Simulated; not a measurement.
# GeCN (sextet): one geometry, many settings

Aim: run GeCN (sextet) at one geometry under a spread of methods and options, and see what each costs and gives.

Program: an electronic-structure code, Gaussian basis. Level of theory: the settings change from run to run. These are calculated values, not measurements.

25 further runs of the same task are left out: 1 for a known fault of the program, 12 that didn't finish, 12 set aside as unsound or not needed. Runs told in other sessions of the task aren't counted.

## Step 1: What is computed

The geometry is a PBE0/def2-TZVP stationary point (not a proven minimum) of the parent state, kept for this charge and spin. No spin-orbit coupling is included. The filled d shell of Ge may be among the frozen orbitals whatever the setting's name suggests.

3 atoms, charge 0, spin multiplicity 6.

Atoms are counted from 1 here; the program's logs count them from 0.

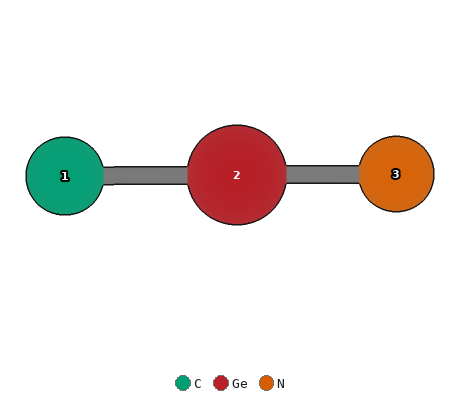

The geometry (carbon teal, germanium red, nitrogen orange); atoms are numbered from 1 in the order of the file.

## Step 2: MRCISD+Q(11,8)/STO-3G

The input, in.yaml:

```yaml
crystal:
  periodic: [false, false, false]
  atoms:
    - {symbol: C, position_ang: [0.000000, 0.000000, 1.766200]}
    - {symbol: Ge, position_ang: [0.000000, 0.000000, -0.043800]}
    - {symbol: N, position_ang: [0.000000, 0.000000, -1.722400]}
basis:
  gaussian: {orbitals: STO-3G}
magnetization: {spin_polarized: false, initial_magnetization: 5}
correlation: {method: fic_mrcisd_q, electrons: all, active_space: {window: {electrons: 11, orbitals: 8}, states: [{multiplicity: 6, weights: [1, 1, 1, 0.5]}], root: 0}}
```

Started as:

```console
> dft run in.yaml --threads 1 --pin off --events-out ev --progress --plain --max-ram 2393MiB
```

Log:

```text
Functional definition: HF
  name "HF"
  cite "Fock, Z. Phys. 61, 126 (1930) doi:10.1007/BF01340294"
  parent pbe
  exchange = exact_x
  correlation = 0
400 factors; integrals over basis functions are off by at most 3.6e-8 eV
mean field evaluation 1: about -58295.8528 eV, gradient 1.7e1 eV
mean field evaluation 2: about -58295.9106 eV, gradient 1.7e1 eV
mean field evaluation 4: about -58298.2247 eV, gradient 4.6e0 eV
mean field evaluation 8: about -58298.9697 eV, gradient 8.6e-1 eV
mean field evaluation 16: about -58299.0084 eV, gradient 1.2e-2 eV
mean field evaluation 32: about -58299.1416 eV, gradient 1.0e0 eV
mean field evaluation 64: about -58300.8135 eV, gradient 7.7e-2 eV
mean field evaluation 96: about -58296.9186 eV, gradient 1.6e1 eV
mean field evaluation 128: about -58301.0194 eV, gradient 3.1e-2 eV
mean field evaluation 160: about -58301.0195 eV, gradient 3.8e-5 eV
mean field evaluation 192: about -58299.0084 eV, gradient 5.9e-6 eV
mean field -58301.01946937 eV, -2142.5229476492 hartree, gradient 1.5e-6 eV, S^2 8.750000; 16 other end points of the search recorded, 0 dependent functions left out
reference -58301.01946937 eV, -2142.5229476492 hartree; 25, 20 occupied and 3, 8 virtual orbitals, 400 factors
state -58300.04308478 eV, -2142.4870661770 hartree
state -58299.95893227 eV, -2142.4839736296 hartree
state -58299.72652438 eV, -2142.4754327969 hartree
state -58298.15087772 eV, -2142.4175288503 hartree
contracted CI cycle   1: correlation 0.00000000 eV, 0.0000000000 hartree, residual 9.44e0 eV
contracted CI cycle   2: correlation -2.30737275 eV, -0.0847943846 hartree, residual 3.78e0 eV
contracted CI cycle   3: correlation -2.62209355 eV, -0.0963601605 hartree, residual 1.59e0 eV
contracted CI cycle   4: correlation -2.67898316 eV, -0.0984508152 hartree, residual 7.01e-1 eV
contracted CI cycle   5: correlation -2.69240945 eV, -0.0989442224 hartree, residual 3.40e-1 eV
contracted CI cycle   6: correlation -2.69587330 eV, -0.0990715164 hartree, residual 1.93e-1 eV
contracted CI cycle   7: correlation -2.69704305 eV, -0.0991145041 hartree, residual 1.33e-1 eV
contracted CI cycle   8: correlation -2.69761614 eV, -0.0991355648 hartree, residual 8.42e-2 eV
contracted CI cycle   9: correlation -2.69783859 eV, -0.0991437394 hartree, residual 5.14e-2 eV
contracted CI cycle  10: correlation -2.69790173 eV, -0.0991460599 hartree, residual 2.65e-2 eV
contracted CI cycle  11: correlation -2.69791560 eV, -0.0991465697 hartree, residual 1.09e-2 eV
contracted CI cycle  12: correlation -2.69791792 eV, -0.0991466547 hartree, residual 4.59e-3 eV
contracted CI cycle  13: correlation -2.69791832 eV, -0.0991466696 hartree, residual 2.05e-3 eV
state -58300.04308478 eV, -2142.4870661770 hartree; corrected -58303.18727449 eV, -2142.6026130179 hartree
contracted CI cycle   1: correlation 0.00000000 eV, 0.0000000000 hartree, residual 1.08e1 eV
contracted CI cycle   2: correlation -3.31243799 eV, -0.1217298508 hartree, residual 4.01e0 eV
contracted CI cycle   3: correlation -3.78899520 eV, -0.1392430054 hartree, residual 1.97e0 eV
contracted CI cycle   4: correlation -3.91089004 eV, -0.1437225580 hartree, residual 1.18e0 eV
contracted CI cycle   5: correlation -3.96964957 eV, -0.1458819311 hartree, residual 8.65e-1 eV
contracted CI cycle   6: correlation -3.99473671 eV, -0.1468038665 hartree, residual 5.96e-1 eV
contracted CI cycle   7: correlation -4.00330159 eV, -0.1471186200 hartree, residual 3.26e-1 eV
contracted CI cycle   8: correlation -4.00564332 eV, -0.1472046768 hartree, residual 1.48e-1 eV
contracted CI cycle   9: correlation -4.00616052 eV, -0.1472236838 hartree, residual 6.23e-2 eV
contracted CI cycle  10: correlation -4.00624682 eV, -0.1472268550 hartree, residual 2.74e-2 eV
contracted CI cycle  11: correlation -4.00626402 eV, -0.1472274874 hartree, residual 1.21e-2 eV
contracted CI cycle  12: correlation -4.00626779 eV, -0.1472276258 hartree, residual 5.68e-3 eV
contracted CI cycle  13: correlation -4.00626848 eV, -0.1472276509 hartree, residual 2.39e-3 eV
contracted CI cycle  14: correlation -4.00626861 eV, -0.1472276557 hartree, residual 9.67e-4 eV
state -58299.95893227 eV, -2142.4839736296 hartree; corrected -58305.59256514 eV, -2142.6910058189 hartree
contracted CI cycle   1: correlation 0.00000000 eV, 0.0000000000 hartree, residual 1.04e1 eV
contracted CI cycle   2: correlation -2.95820823 eV, -0.1087121473 hartree, residual 3.09e0 eV
contracted CI cycle   3: correlation -3.18613740 eV, -0.1170883899 hartree, residual 1.33e0 eV
contracted CI cycle   4: correlation -3.22772235 eV, -0.1186166086 hartree, residual 5.90e-1 eV
contracted CI cycle   5: correlation -3.23920635 eV, -0.1190386379 hartree, residual 3.85e-1 eV
contracted CI cycle   6: correlation -3.24469040 eV, -0.1192401729 hartree, residual 3.29e-1 eV
contracted CI cycle   7: correlation -3.24775568 eV, -0.1193528198 hartree, residual 2.31e-1 eV
contracted CI cycle   8: correlation -3.24904725 eV, -0.1194002841 hartree, residual 1.18e-1 eV
contracted CI cycle   9: correlation -3.24940368 eV, -0.1194133827 hartree, residual 6.66e-2 eV
contracted CI cycle  10: correlation -3.24950624 eV, -0.1194171517 hartree, residual 3.31e-2 eV
contracted CI cycle  11: correlation -3.24953525 eV, -0.1194182176 hartree, residual 1.70e-2 eV
contracted CI cycle  12: correlation -3.24954240 eV, -0.1194184806 hartree, residual 9.10e-3 eV
contracted CI cycle  13: correlation -3.24954426 eV, -0.1194185491 hartree, residual 4.60e-3 eV
contracted CI cycle  14: correlation -3.24954473 eV, -0.1194185664 hartree, residual 2.02e-3 eV
state -58299.72652438 eV, -2142.4754327969 hartree; corrected -58303.55742216 eV, -2142.6162156936 hartree
contracted CI cycle   1: correlation 0.00000000 eV, 0.0000000000 hartree, residual 9.84e0 eV
contracted CI cycle   2: correlation -2.44048362 eV, -0.0896861187 hartree, residual 3.87e0 eV
contracted CI cycle   3: correlation -2.84401805 eV, -0.1045157355 hartree, residual 1.89e0 eV
contracted CI cycle   4: correlation -2.96400699 eV, -0.1089252476 hartree, residual 1.20e0 eV
contracted CI cycle   5: correlation -3.04946750 eV, -0.1120658637 hartree, residual 1.36e0 eV
contracted CI cycle   6: correlation -3.19342789 eV, -0.1173563102 hartree, residual 2.24e0 eV
contracted CI cycle   7: correlation -2.73912973 eV, -0.1006611610 hartree, residual 2.64e0 eV
contracted CI cycle   8: correlation -2.91212131 eV, -0.1070184843 hartree, residual 1.23e0 eV
contracted CI cycle   9: correlation -2.96721042 eV, -0.1090429715 hartree, residual 8.80e-1 eV
contracted CI cycle  10: correlation -2.99901041 eV, -0.1102115998 hartree, residual 6.92e-1 eV
contracted CI cycle  11: correlation -3.02189690 eV, -0.1110526627 hartree, residual 6.52e-1 eV
contracted CI cycle  12: correlation -2.69849222 eV, -0.0991677598 hartree, residual 4.31e0 eV
contracted CI cycle  13: correlation -2.95752651 eV, -0.1086870945 hartree, residual 9.40e-1 eV
contracted CI cycle  14: correlation -2.98356448 eV, -0.1096439722 hartree, residual 5.76e-1 eV
contracted CI cycle  15: correlation -3.00324828 eV, -0.1103673387 hartree, residual 5.33e-1 eV
contracted CI cycle  16: correlation -3.02458501 eV, -0.1111514489 hartree, residual 7.47e-1 eV
contracted CI cycle  17: correlation -2.79126950 eV, -0.1025772623 hartree, residual 3.21e0 eV
contracted CI cycle  18: correlation -2.96294610 eV, -0.1088862607 hartree, residual 9.83e-1 eV
contracted CI cycle  19: correlation -2.98765597 eV, -0.1097943319 hartree, residual 5.38e-1 eV
contracted CI cycle  20: correlation -3.00344554 eV, -0.1103745878 hartree, residual 5.48e-1 eV
contracted CI cycle  21: correlation -3.02170608 eV, -0.1110456504 hartree, residual 7.36e-1 eV
contracted CI cycle  22: correlation -2.89298355 eV, -0.1063151847 hartree, residual 2.30e0 eV
contracted CI cycle  23: correlation -2.97369031 eV, -0.1092811031 hartree, residual 7.18e-1 eV
contracted CI cycle  24: correlation -2.98629280 eV, -0.1097442360 hartree, residual 3.47e-1 eV
contracted CI cycle  25: correlation -2.99145705 eV, -0.1099340188 hartree, residual 3.21e-1 eV
contracted CI cycle  26: correlation -2.99750221 eV, -0.1101561744 hartree, residual 4.09e-1 eV
contracted CI cycle  27: correlation -3.04695662 eV, -0.1119735904 hartree, residual 2.43e0 eV
contracted CI cycle  28: correlation -2.98171636 eV, -0.1095760552 hartree, residual 3.53e-1 eV
contracted CI cycle  29: correlation -2.98455116 eV, -0.1096802321 hartree, residual 2.12e-1 eV
contracted CI cycle  30: correlation -2.98605595 eV, -0.1097355320 hartree, residual 1.35e-1 eV
contracted CI cycle  31: correlation -2.98716614 eV, -0.1097763309 hartree, residual 1.95e-1 eV
contracted CI cycle  32: correlation -2.99246940 eV, -0.1099712220 hartree, residual 6.30e-1 eV
contracted CI cycle  33: correlation -2.98348054 eV, -0.1096408877 hartree, residual 2.87e-1 eV
contracted CI cycle  34: correlation -2.98493969 eV, -0.1096945102 hartree, residual 9.25e-2 eV
contracted CI cycle  35: correlation -2.98515339 eV, -0.1097023636 hartree, residual 5.34e-2 eV
contracted CI cycle  36: correlation -2.98527667 eV, -0.1097068940 hartree, residual 5.11e-2 eV
contracted CI cycle  37: correlation -2.98551062 eV, -0.1097154916 hartree, residual 9.95e-2 eV
contracted CI cycle  38: correlation -2.98433812 eV, -0.1096724029 hartree, residual 2.74e-1 eV
contracted CI cycle  39: correlation -2.98503322 eV, -0.1096979476 hartree, residual 4.90e-2 eV
contracted CI cycle  40: correlation -2.98509327 eV, -0.1097001543 hartree, residual 2.55e-2 eV
contracted CI cycle  41: correlation -2.98511054 eV, -0.1097007891 hartree, residual 1.57e-2 eV
contracted CI cycle  42: correlation -2.98512553 eV, -0.1097013397 hartree, residual 2.17e-2 eV
contracted CI cycle  43: correlation -2.98525573 eV, -0.1097061245 hartree, residual 1.34e-1 eV
contracted CI cycle  44: correlation -2.98507629 eV, -0.1096995304 hartree, residual 2.75e-2 eV
contracted CI cycle  45: correlation -2.98509337 eV, -0.1097001579 hartree, residual 1.21e-2 eV
contracted CI cycle  46: correlation -2.98509695 eV, -0.1097002894 hartree, residual 6.41e-3 eV
contracted CI cycle  47: correlation -2.98509852 eV, -0.1097003471 hartree, residual 5.35e-3 eV
contracted CI cycle  48: correlation -2.98510115 eV, -0.1097004439 hartree, residual 1.17e-2 eV
contracted CI cycle  49: correlation -2.98508980 eV, -0.1097000267 hartree, residual 2.05e-2 eV
contracted CI cycle  50: correlation -2.98509523 eV, -0.1097002263 hartree, residual 5.91e-3 eV
contracted CI cycle  51: correlation -2.98509605 eV, -0.1097002564 hartree, residual 2.95e-3 eV
contracted CI cycle  52: correlation -2.98509632 eV, -0.1097002663 hartree, residual 2.06e-3 eV
contracted CI cycle  53: correlation -2.98509648 eV, -0.1097002724 hartree, residual 1.93e-3 eV
contracted CI cycle  54: correlation -2.98509883 eV, -0.1097003588 hartree, residual 2.33e-2 eV
contracted CI cycle  55: correlation -2.98509591 eV, -0.1097002513 hartree, residual 2.74e-3 eV
contracted CI cycle  56: correlation -2.98509609 eV, -0.1097002578 hartree, residual 1.31e-3 eV
contracted CI cycle  57: correlation -2.98509613 eV, -0.1097002596 hartree, residual 8.31e-4 eV
contracted CI cycle  58: correlation -2.98509616 eV, -0.1097002604 hartree, residual 6.10e-4 eV
contracted CI cycle  59: correlation -2.98509619 eV, -0.1097002615 hartree, residual 1.18e-3 eV
contracted CI cycle  60: correlation -2.98509604 eV, -0.1097002563 hartree, residual 2.65e-3 eV
contracted CI cycle  61: correlation -2.98509612 eV, -0.1097002589 hartree, residual 5.81e-4 eV
contracted CI cycle  62: correlation -2.98509612 eV, -0.1097002592 hartree, residual 3.41e-4 eV
contracted CI cycle  63: correlation -2.98509613 eV, -0.1097002593 hartree, residual 2.34e-4 eV
contracted CI cycle  64: correlation -2.98509613 eV, -0.1097002594 hartree, residual 2.43e-4 eV
contracted CI cycle  65: correlation -2.98509614 eV, -0.1097002599 hartree, residual 1.16e-3 eV
contracted CI cycle  66: correlation -2.98509612 eV, -0.1097002591 hartree, residual 3.49e-4 eV
contracted CI cycle  67: correlation -2.98509612 eV, -0.1097002592 hartree, residual 1.38e-4 eV
contracted CI cycle  68: correlation -2.98509613 eV, -0.1097002592 hartree, residual 8.89e-5 eV
contracted CI cycle  69: correlation -2.98509613 eV, -0.1097002592 hartree, residual 7.55e-5 eV
contracted CI cycle  70: correlation -2.98509613 eV, -0.1097002593 hartree, residual 1.26e-4 eV
contracted CI cycle  71: correlation -2.98509612 eV, -0.1097002592 hartree, residual 4.05e-4 eV
contracted CI cycle  72: correlation -2.98509612 eV, -0.1097002592 hartree, residual 6.91e-5 eV
state -58298.15087772 eV, -2142.4175288503 hartree; corrected -58302.11553714 eV, -2142.5632273968 hartree
state -58300.46793767 eV, -2142.5026792329 hartree
state -58300.09600140 eV, -2142.4890108270 hartree
state -58298.49034939 eV, -2142.4300042039 hartree
state -58297.91693520 eV, -2142.4089316213 hartree
contracted CI cycle   1: correlation 0.00000000 eV, 0.0000000000 hartree, residual 1.05e1 eV
contracted CI cycle   2: correlation -2.73135050 eV, -0.1003752796 hartree, residual 2.76e0 eV
contracted CI cycle   3: correlation -2.95121203 eV, -0.1084550418 hartree, residual 1.28e0 eV
contracted CI cycle   4: correlation -2.98902016 eV, -0.1098444648 hartree, residual 5.94e-1 eV
contracted CI cycle   5: correlation -3.00061040 eV, -0.1102703984 hartree, residual 3.74e-1 eV
contracted CI cycle   6: correlation -3.00655845 eV, -0.1104889850 hartree, residual 3.11e-1 eV
contracted CI cycle   7: correlation -3.00939199 eV, -0.1105931159 hartree, residual 2.20e-1 eV
contracted CI cycle   8: correlation -3.01046997 eV, -0.1106327307 hartree, residual 1.12e-1 eV
contracted CI cycle   9: correlation -3.01081523 eV, -0.1106454190 hartree, residual 7.04e-2 eV
contracted CI cycle  10: correlation -3.01093068 eV, -0.1106496616 hartree, residual 3.63e-2 eV
contracted CI cycle  11: correlation -3.01095909 eV, -0.1106507057 hartree, residual 1.56e-2 eV
contracted CI cycle  12: correlation -3.01096468 eV, -0.1106509112 hartree, residual 7.31e-3 eV
contracted CI cycle  13: correlation -3.01096583 eV, -0.1106509533 hartree, residual 3.63e-3 eV
contracted CI cycle  14: correlation -3.01096609 eV, -0.1106509628 hartree, residual 1.61e-3 eV
state -58300.46793767 eV, -2142.5026792329 hartree; corrected -58303.93325216 eV, -2142.6300271914 hartree
contracted CI cycle   1: correlation 0.00000000 eV, 0.0000000000 hartree, residual 1.15e1 eV
contracted CI cycle   2: correlation -3.75034885 eV, -0.1378227782 hartree, residual 3.90e0 eV
contracted CI cycle   3: correlation -4.27852760 eV, -0.1572329891 hartree, residual 1.67e0 eV
contracted CI cycle   4: correlation -4.37858988 eV, -0.1609102101 hartree, residual 1.19e0 eV
contracted CI cycle   5: correlation -4.42467292 eV, -0.1626037305 hartree, residual 7.15e-1 eV
contracted CI cycle   6: correlation -4.44300977 eV, -0.1632775975 hartree, residual 4.25e-1 eV
contracted CI cycle   7: correlation -4.44731002 eV, -0.1634356287 hartree, residual 2.08e-1 eV
contracted CI cycle   8: correlation -4.44809866 eV, -0.1634646107 hartree, residual 8.24e-2 eV
contracted CI cycle   9: correlation -4.44822952 eV, -0.1634694198 hartree, residual 3.12e-2 eV
contracted CI cycle  10: correlation -4.44825040 eV, -0.1634701870 hartree, residual 1.26e-2 eV
contracted CI cycle  11: correlation -4.44825336 eV, -0.1634702959 hartree, residual 4.59e-3 eV
contracted CI cycle  12: correlation -4.44825375 eV, -0.1634703102 hartree, residual 1.74e-3 eV
contracted CI cycle  13: correlation -4.44825381 eV, -0.1634703124 hartree, residual 6.74e-4 eV
state -58300.09600140 eV, -2142.4890108270 hartree; corrected -58306.24678954 eV, -2142.7150481221 hartree
contracted CI cycle   1: correlation 0.00000000 eV, 0.0000000000 hartree, residual 1.13e1 eV
contracted CI cycle   2: correlation -3.10411479 eV, -0.1140741144 hartree, residual 3.38e0 eV
contracted CI cycle   3: correlation -3.46002144 eV, -0.1271534426 hartree, residual 1.74e0 eV
contracted CI cycle   4: correlation -3.54719208 eV, -0.1303569047 hartree, residual 8.81e-1 eV
contracted CI cycle   5: correlation -3.57186052 eV, -0.1312634530 hartree, residual 5.17e-1 eV
contracted CI cycle   6: correlation -3.58302767 eV, -0.1316738381 hartree, residual 4.05e-1 eV
contracted CI cycle   7: correlation -3.58874038 eV, -0.1318837765 hartree, residual 2.90e-1 eV
contracted CI cycle   8: correlation -3.59101196 eV, -0.1319672554 hartree, residual 1.49e-1 eV
contracted CI cycle   9: correlation -3.59162222 eV, -0.1319896821 hartree, residual 7.25e-2 eV
contracted CI cycle  10: correlation -3.59174337 eV, -0.1319941344 hartree, residual 3.40e-2 eV
contracted CI cycle  11: correlation -3.59176546 eV, -0.1319949461 hartree, residual 1.50e-2 eV
contracted CI cycle  12: correlation -3.59177027 eV, -0.1319951227 hartree, residual 6.76e-3 eV
contracted CI cycle  13: correlation -3.59177138 eV, -0.1319951635 hartree, residual 3.21e-3 eV
state -58298.49034939 eV, -2142.4300042039 hartree; corrected -58302.86932869 eV, -2142.5909287252 hartree
contracted CI cycle   1: correlation 0.00000000 eV, 0.0000000000 hartree, residual 1.13e1 eV
contracted CI cycle   2: correlation -3.95678098 eV, -0.1454090188 hartree, residual 3.92e0 eV
contracted CI cycle   3: correlation -4.45897034 eV, -0.1638641377 hartree, residual 1.76e0 eV
contracted CI cycle   4: correlation -4.53942773 eV, -0.1668208922 hartree, residual 9.06e-1 eV
contracted CI cycle   5: correlation -4.56023898 eV, -0.1675856913 hartree, residual 4.70e-1 eV
contracted CI cycle   6: correlation -4.56705997 eV, -0.1678363583 hartree, residual 2.47e-1 eV
contracted CI cycle   7: correlation -4.56946376 eV, -0.1679246957 hartree, residual 1.87e-1 eV
contracted CI cycle   8: correlation -4.57076229 eV, -0.1679724160 hartree, residual 1.54e-1 eV
contracted CI cycle   9: correlation -4.57147672 eV, -0.1679986709 hartree, residual 8.81e-2 eV
contracted CI cycle  10: correlation -4.57166507 eV, -0.1680055927 hartree, residual 3.75e-2 eV
contracted CI cycle  11: correlation -4.57169465 eV, -0.1680066795 hartree, residual 1.50e-2 eV
contracted CI cycle  12: correlation -4.57169887 eV, -0.1680068348 hartree, residual 5.41e-3 eV
contracted CI cycle  13: correlation -4.57169947 eV, -0.1680068566 hartree, residual 2.28e-3 eV
contracted CI cycle  14: correlation -4.57169956 eV, -0.1680068599 hartree, residual 9.07e-4 eV
state -58297.91693520 eV, -2142.4089316213 hartree; corrected -58304.37846649 eV, -2142.6463885165 hartree
state -58300.46793767 eV, -2142.5026792329 hartree; corrected -58303.93325216 eV, -2142.6300271914 hartree
state -58300.09600140 eV, -2142.4890108270 hartree; corrected -58306.24678954 eV, -2142.7150481221 hartree
state -58298.49034939 eV, -2142.4300042039 hartree; corrected -58302.86932869 eV, -2142.5909287252 hartree
state -58297.91693520 eV, -2142.4089316213 hartree; corrected -58304.37846649 eV, -2142.6463885165 hartree
WARN: the results are in doubt because another end's mean lies 0.226 eV lower, and its corrected mean 0.527 eV higher
Total energy: -58303.93325216 eV, -2142.6300271914 hartree
In doubt: another end's mean lies 0.226 eV lower, and its corrected mean 0.527 eV higher
```

Run time: 37 s. Hardware: 1 thread of Arm Neoverse N1, shared host.

From the report: 13 determinants; active occupations (of the averaged states) 2.00, 1.70, 1.56, 1.56, 1.15, 1.01, 1.01, 1.00. The program marks this result as in doubt; its last lines say why.

## Step 3: HF (ROHF)/6-31G

The input, in.yaml:

```yaml
crystal:
  periodic: [false, false, false]
  atoms:
    - {symbol: C, position_ang: [0.000000, 0.000000, 1.766200]}
    - {symbol: Ge, position_ang: [0.000000, 0.000000, -0.043800]}
    - {symbol: N, position_ang: [0.000000, 0.000000, -1.722400]}
basis:
  gaussian: {orbitals: 6-31G}
magnetization: {spin_polarized: false, initial_magnetization: 5}
hamiltonian: {xc: hf}
scf: {lower_state_search: full}
output: {orbitals: {seedname: orbitals}}
```

Same command.

Log, shortened:

```text
Functional definition: HF
  name "HF"
  cite "Fock, Z. Phys. 61, 126 (1930) doi:10.1007/BF01340294"
  parent pbe
[...]
512 factors; integrals over basis functions are off by at most 2.8e-4 eV
[...]
mean field -58965.16796123 eV, -2166.9299545487 hartree, gradient 3.2e-5 eV, S^2 8.750000; 16 other end points of the search recorded, 0 dependent functions left out
reference -58965.16796123 eV, -2166.9299545487 hartree; 25, 20 occupied and 22, 27 virtual orbitals, 512 factors
Total energy: -58965.16796123 eV, -2166.9299545487 hartree
```

Run time: 11 s. Hardware: 1 thread of Arm Neoverse N1, shared host.

[end of part 1 of 2]
